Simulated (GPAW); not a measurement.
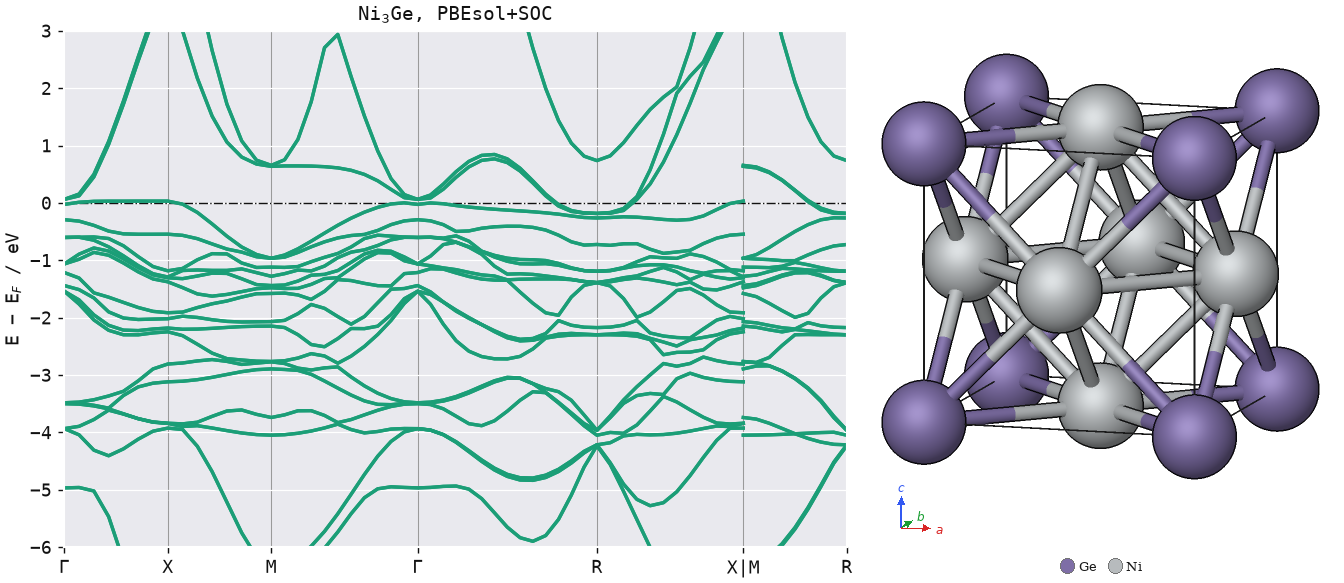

Band structure, beside the structure. Energies are counted from the Fermi level.

The GPAW input:

```python
import numpy as np
from ase import Atoms
from ase.dft.bandgap import bandgap
from ase.io import write
from ase.units import GPa
from gpaw import GPAW, PW, setup_paths
from gpaw.spinorbit import soc_eigenstates

setup_paths.insert(0, '.')

atoms = Atoms(['Ge', 'Ni', 'Ni', 'Ni'],
              cell=[[3.5303341067, 0.0, 0.0],
                    [0.0, 3.5303341067, 0.0],
                    [0.0, 0.0, 3.5303341067]],
              scaled_positions=[[0.0, 0.0, 0.0],
                                [0.5, 0.5, 0.0],
                                [0.0, 0.5, 0.5],
                                [0.5, 0.0, 0.5]],
              pbc=True)
atoms.set_initial_magnetic_moments([0.0, 1.0, 1.0, 1.0])

calc = GPAW(mode=PW(600),
            xc='PBEsol',
            kpts={'size': (8, 8, 8), 'gamma': True},
            occupations={'name': 'fermi-dirac', 'width': 0.05},
            nbands=45,
            convergence={'density': 1e-05, 'energy': 1e-05},
            maxiter=150,
            txt='gpaw.txt')
atoms.calc = calc
energy = atoms.get_potential_energy()
forces = atoms.get_forces()
stress = atoms.get_stress()
calc.write('gs.gpw')
write('result.traj', atoms)
print(f'Energy: {energy:.6f} eV')
print('Forces (eV/A):')
print(forces.round(4))
print('Stress (GPa):', (stress / GPa).round(3))
print('Moments:', calc.get_magnetic_moments().round(3))
print('Fermi level:', round(calc.get_fermi_level(), 4), 'eV')
print(f'Gap: {bandgap(calc)[0]:.4f} eV, direct: {bandgap(calc, direct=True)[0]:.4f} eV')

path = atoms.cell.bandpath('GXMGRX,MR', npoints=60, eps=1e-4)
bs_calc = calc.fixed_density(kpts=path, symmetry='off', nbands=62,
                             convergence={'bands': 'CBM+6.0', 'eigenstates': 1e-6}, txt='bands.txt')
bs = bs_calc.band_structure()
bs.write('bs.json')
print(f'Gap on the path: {bandgap(bs_calc)[0]:.4f} eV')

soc = soc_eigenstates(bs_calc, theta=90, phi=0)
np.savetxt('soc_bands.dat', soc.eigenvalues(), fmt='%.4f')
mesh = soc_eigenstates('gs.gpw', theta=90, phi=0)
np.savetxt('soc_mesh.dat', mesh.eigenvalues(), fmt='%.4f')
print('Fermi level with spin-orbit coupling:', round(mesh.fermi_level, 4), 'eV')
```

System: Ni₃Ge, space group Pm-3m (No. 221), 4 atoms in the cell.

GPAW 26.7.0; PBEsol, PAW data sets generated in the run's folder for this functional, collinear spin, ferromagnetic start that ends with little or no moment, spin-orbit coupling, 8×8×8 k mesh, 600 eV cutoff, Fermi-Dirac smearing of 0.05 eV.

### Is there a gap at the Fermi level?

A metal: bands cross the Fermi level along this path.

### Which levels at R lie nearest to the Fermi level?

At R the nearest levels lie 0.18 eV below and 0.74 eV above the Fermi level.

Spin-orbit coupling was added after a scalar SCF, so levels and gaps hold it while energy, forces, pressure and moments don't. This program's spin-orbit splittings come out too wide for heavy elements. The cell comes from a database of computed structures, and whether it is the stable form of this composition wasn't checked. Bands are joined in order of energy, so crossings between the computed points show as kinks or gaps.

The PBEsol band structure behind this (4 atoms in its input) needed 3.2 min of wall time on one thread of Intel Xeon Platinum 8375C (Ice Lake). The host was shared with other jobs, which can slow a run.
